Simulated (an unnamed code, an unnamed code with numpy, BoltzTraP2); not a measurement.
# ZnO (zincite): gap and masses at several levels of theory, part 2 of 2

Aim: how much do the gap and the masses of ZnO (zincite) depend on the level of theory, and what does each level cost?

unnamed code; DFT PBE, scalar-relativistic, plane waves, PAW (the session's first sound run).

So far, gap on the ground-state mesh (eV): step 2 (the cell as tabulated, PBE) 0.804; step 8 (self-consistent run, r2SCAN) 1.23; step 9 (effective masses, r2SCAN) 1.23; step 10 (self-consistent run, PBE with spin–orbit coupling, PBE spin-orbit) 0.784; step 11 (curvature at the band edges, PBE with spin–orbit coupling, PBE spin-orbit) 0.784.

## (12) Ground state, r2SCAN with spin–orbit coupling

The same cell under r2SCAN with spin–orbit coupling, with the cutoff that its files recommend.

This step: DFT r2SCAN, spin-orbit coupling, plane waves, PAW (unnamed code).

The input, input.yaml:

```yaml
crystal:
  lattice:
    - [3.2493078425, 0.0, 0.0]
    - [-1.6246539213, 2.8139831364, 0.0]
    - [0.0, 0.0, 5.205709]
  atoms:
    - { symbol: Zn, position: [0.3333333333, 0.6666666667, 0.4989844651] }
    - { symbol: Zn, position: [0.6666666667, 0.3333333333, -0.0010155349] }
    - { symbol: O, position: [0.6666666667, 0.3333333333, 0.3800255349] }
    - { symbol: O, position: [0.3333333333, 0.6666666667, 0.8800255349] }
kpoints:
  mp_grid: { grid: [9, 9, 6] }
hamiltonian:
  xc: r2scan
  pseudopotentials: { kind: paw_fr }
scf:
  occupations: { method: gaussian, width: 0.01 }
output:
  forces: true
  stress: true
  eigenvalues: true
  populations: true
magnetization:
  noncollinear: true
  spin_orbit: true
```

Launch:

```
$ dft run input.yaml --threads 4 --pin off --max-ram 9216MiB --backend cpu --events-out ev --progress --plain --runs-dir out
```

The job ended after 19 s (4 threads of Arm Neoverse V2, shared host; peak memory 0.76 GiB).

Numbers from this step:

```
free energy                         : -7785.3315 eV
pressure                            : -1.141 GPa
energy per atom                     : -1946.3329 eV
gap on the ground-state mesh        : 1.213 eV
direct gap on the ground-state mesh : 1.213 eV
```

Against step 10 (now r2SCAN spin-orbit and cutoff 500 eV), the gap on the ground-state mesh goes from 0.784 to 1.21 eV. The first move goes the expected way: in the generalised Kohn-Sham scheme the meta-GGA's τ-dependent potential widens gaps.

## (13) Effective masses, r2SCAN with spin–orbit coupling

Against step 11, at the same geometry, the functional and the cutoff change.

Edit input.yaml of step 12 so:

```diff
@@ -3,3 +3,3 @@
     - [3.2493078425, 0.0, 0.0]
-    - [-1.6246539213, 2.8139831364, 0.0]
+    - [-1.6246539213, 2.8139831363, 0.0]
     - [0.0, 0.0, 5.205709]
@@ -17,7 +17,16 @@
   occupations: { method: gaussian, width: 0.01 }
+  n_extra_bands: 20
 output:
-  forces: true
-  stress: true
   eigenvalues: true
-  populations: true
+  eigenstates:
+    kpoints:
+      - [0.0, 0.0, 0.0]
+      - [0.004137147, -0.002068574, 0.0]
+      - [0.0, 0.003582875, 0.0]
+      - [0.0, 0.0, 0.006628115]
+      - [0.002925405, 0.001070772, 0.0]
+      - [0.002925405, -0.003996177, 0.0]
+      - [0.002925405, -0.001462702, 0.004686785]
+      - [0.002925405, -0.001462702, -0.004686785]
+      [... 98 more points cut here ...]
 magnetization:
@@ -25 +34,7 @@
   spin_orbit: true
+checkpoint:
+  read: start.run
+  write: ck
+  compress: false
+  write_wavefunctions: false
+  write_every: 100000
```

It took 32 s on 4 threads; peak memory 0.8 GiB; 2.1 min of CPU time.

This step gave:

| Quantity | Value |
| --- | --- |
| gap | 1.212 eV |
| valence splittings | 0.0347, 0.1132 eV below the top, at the valence-band maximum |
| gap on the ground-state mesh | 1.212 eV |
| direct gap on the ground-state mesh | 1.212 eV |
| least direct gap at the extrema | 1.212 eV |

Principal masses from central differences at 0.008 and 0.03 1/Å; none where several bands meet, where no mass tensor could be fitted or where the gap at the point is too small for a parabola; none for the valence maximum, since another band lies close below it and the curvature changes within a few kT or between the two step lengths. Band extrema:

```csv
band,point,k1,k2,k3,valleys in the zone,degeneracy,E - E_VBM (eV),direct gap there (eV),m1 (m_e),m2 (m_e),m3 (m_e),DOS mass of one valley (m_e),conductivity mass (m_e),non-parabolicity (1/eV)
conduction,Γ,0,0,0,1,2,1.212,1.212,0.186,0.186,0.186,0.186,0.186,-
valence,Γ,0,0,0,1,2,0,1.212,-,-,-,-,-,-
```

The gap goes from 0.80 eV at the first level to 1.21 eV.

## (14) The levels side by side

This step: a comparison of the levels above (unnamed code with numpy post-processing).

Conductivity masses. Electrons: from the curvature at the edge. Holes: thermal values at 300 K, over all valleys and branches. CPU times add up the ground-state, band and mass runs of each level on shared hosts; where the first level's ground state is a relaxation, they do not compare like with like.

```csv
level,gap (eV),VBM,CBM,electron conductivity mass (mₑ),hole conductivity mass (mₑ),CPU (s)
"PBE, PAW",0.804,Γ,Γ,0.146,1.97,85
"LDA, PAW",0.735,Γ,Γ,0.136,1.99,48
"PBEsol, PAW",0.699,Γ,Γ,0.131,1.98,49
"r2SCAN, PAW",1.233,Γ,Γ,0.186,1.97,86
"PBE, spin-orbit coupling, PAW",0.784,Γ,Γ,0.146,2.12,304
"r2SCAN, spin-orbit coupling, PAW",1.212,Γ,Γ,0.186,2.07,456
```

## (15) Summary of results

```
PBE, PAW                         : gap 0.80 eV, Γ to Γ, electron conductivity mass 0.146 mₑ
LDA, PAW                         : gap 0.73 eV, Γ to Γ, electron conductivity mass 0.136 mₑ
PBEsol, PAW                      : gap 0.70 eV, Γ to Γ, electron conductivity mass 0.131 mₑ
r2SCAN, PAW                      : gap 1.23 eV, Γ to Γ, electron conductivity mass 0.186 mₑ
PBE, spin-orbit coupling, PAW    : gap 0.78 eV, Γ to Γ, electron conductivity mass 0.146 mₑ
r2SCAN, spin-orbit coupling, PAW : gap 1.21 eV, Γ to Γ, electron conductivity mass 0.186 mₑ
```

**Reading.** The electron mass follows the gap, from 0.13 to 0.19 mₑ, so it needs a level that gets the gap right. At the common cell the levels leave pressures from -7.1 to 4.9 GPa; each relaxed on its own would give another gap. Spin–orbit coupling changes the gap by -0.02 eV. Every level here is semilocal, and such functionals tend to give gaps that are too small, so their spread is no measure of the error. All levels share one cell, so the differences come from the level of theory, with the cutoffs and files that go with it.

Calculation against experiment:

| quantity | measured | PBE | LDA | PBEsol | r2SCAN | PBE spin-orbit | r2SCAN spin-orbit |
| --- | --- | --- | --- | --- | --- | --- | --- |
| band gap (least gap) (eV) | 3.38 | 0.80 (-2.58 eV) | 0.73 (-2.65 eV) | 0.70 (-2.68 eV) | 1.23 (-2.15 eV) | 0.78 (-2.60 eV) | 1.21 (-2.17 eV) |

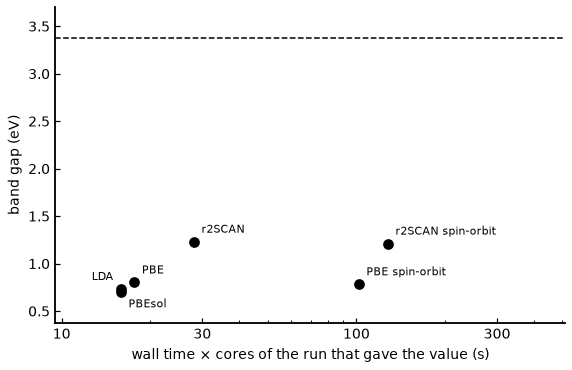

The band gap by level, against the cost of each run; the dashed line is the measured value.

Measured values from pmc:10652265 (2023).

Verdict: For the band gap, of the levels listed nearest comes r2SCAN (-2.15 eV, a clear miss) and farthest PBEsol (-2.68 eV, a clear miss). Local and semilocal functionals usually give gaps below the measured ones. Zero-point and thermal motion shift the measured gap.

[Launcher and loader lines and one remark on files are left out of these logs.]

[Logs are printed without paths, hosts, clocks, repeated set-up lines and the standing remarks that a program may print on its own settings, such as how far it seeks lower states.]

[Hosts, paths, dates, database ids (printed as entryN), source tags and the programs' standing remarks are cut or masked in the printed files.]
